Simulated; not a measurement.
System: NiAu3, space group Pm-3m (No. 221), 4 atoms in the cell.

```cif
data_structure
_symmetry_space_group_name_H-M 'P 1'
_symmetry_Int_Tables_number 1
_cell_length_a 4.0282
_cell_length_b 4.0282
_cell_length_c 4.0282
_cell_angle_alpha 90.000
_cell_angle_beta 90.000
_cell_angle_gamma 90.000
_cell_volume 65.36
loop_
_atom_site_label
_atom_site_type_symbol
_atom_site_fract_x
_atom_site_fract_y
_atom_site_fract_z
_atom_site_occupancy
Au1 Au 0.50000 0.50000 0.00000 1
Au2 Au 0.00000 0.50000 0.50000 1
Au3 Au 0.50000 0.00000 0.50000 1
Ni1 Ni 0.00000 0.00000 0.00000 1
```

r2SCAN, all-electron LAPW, collinear spin, ferromagnetic start that ends with little or no moment, no spin-orbit coupling, 7×7×7 k mesh, Fermi-Dirac smearing of 0.05 eV.

What will the band structure look like? The path is Γ–X–M–Γ–R–X.

A metal: bands cross the Fermi level along this path. Bands cross the Fermi level on every line of the path. At M the nearest levels lie 0.60 eV below and 0.06 eV above the Fermi level.

Spin-orbit coupling is left out, which matters for Au. The cell is at −5 GPa in this functional. The cell comes from a database of computed structures, and whether it is the stable form of this composition wasn't checked. Bands are joined in order of energy, so crossings between the computed points show as kinks or gaps.

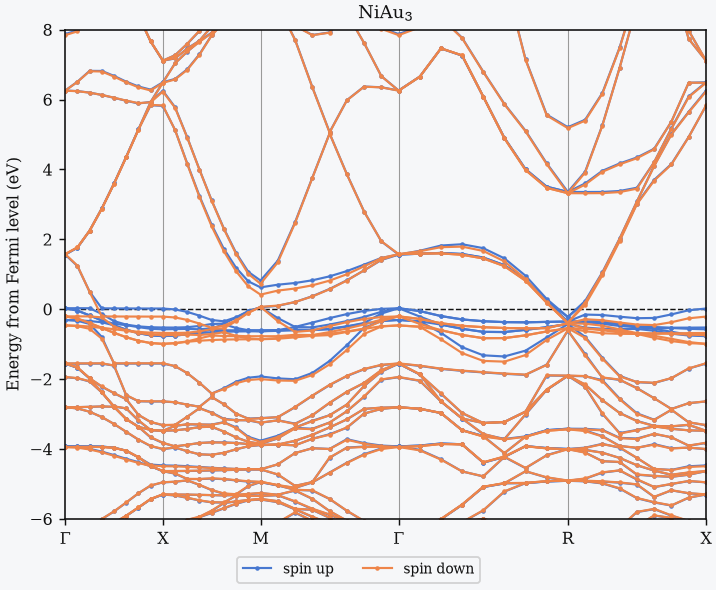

Band structure. Energies are counted from the Fermi level.

The r2SCAN band structure behind this (4 atoms in its input) took 76 s on 4 threads of Arm Neoverse V1, with a peak memory of 1.1 GiB. Launch command: `dft run input.yaml --threads 4 --pin off --max-ram 12288MiB --backend cpu --events-out ev --progress --plain --runs-dir out`. The host was shared, so the time is rough. The program was a development build.
